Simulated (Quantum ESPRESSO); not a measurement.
# The crystal structure of Pb₂Au

Pb₂Au in the tetragonal space group I4/mcm, a = 7.336 Å and c = 5.650 Å. This is the relaxed structure, by PBEsol in Quantum ESPRESSO.

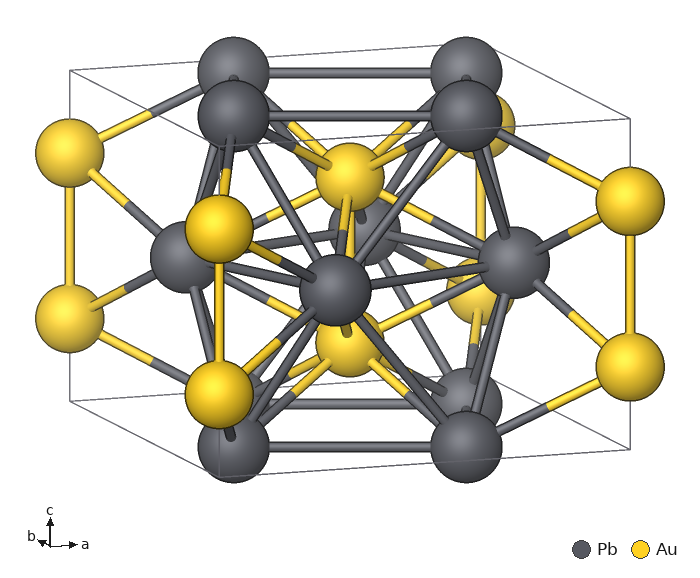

Thin lines mark the conventional cell.

Each Pb has 11 Pb and four Au neighbours, 3.10–3.90 Å away. Each Au has eight Pb and two Au neighbours, two at 2.83 Å and eight at 3.10 Å.

With 4 formula units in a cell of 304.1 Å³ the density is 13.36 g/cm³.

Run time: 7.1 min on 8 MPI ranks of Arm Neoverse V2, shared host (Quantum ESPRESSO's pw.x, cell relaxation, PBEsol, Pb2Au, 6 atoms, k-mesh 6×6×6, cutoff 1034 eV).

[This study's Quantum ESPRESSO runs used version 7.5.]
